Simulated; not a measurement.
# MnTlCl₃: density of states by spin

MnTlCl₃, cubic, space group Pm3̄m (No. 221), a = 5.069 Å. An LDA calculation by the program (a plane-wave cutoff of 420 eV and 6 × 6 × 6 k-points); the density of states was taken on 8 × 8 × 8 k-points. Moments: Mn 4.3 μB, on a single atom of the cell; whether another order lies lower isn't shown here. The curves are smoothed (Gaussian, σ = 0.1 eV).

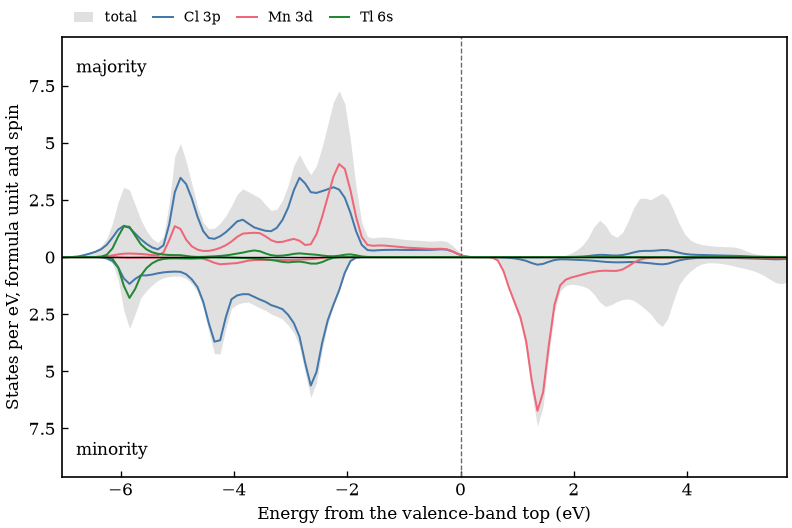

The net spin moment, the surplus of filled majority states, is 5.00 μB per formula unit. The gap is 0.8 eV wide, both spins counted. Averaged over filled and empty states, the Mn 3d states of the two spins are centred at −2.8 and 1.1 eV, an exchange splitting of 3.9 eV.

LDA as a rule gives too small a gap. Spin–orbit coupling is left out. It splits the 6p states of Tl by over 1 eV, which narrows such gaps, often by several tenths of an eV. The structure is taken as given: this run doesn't tell whether it is the form that the compound takes at room conditions.

Cost of the run (SCF, bands and DOS, LDA, spin-polarised, MnTlCl3, 5 atoms, k-mesh 6×6×6, cutoff 420 eV, dense mesh 8×8×8): 10 s of wall time on 4 threads of AMD EPYC 7B13 (Zen 3), shared host.
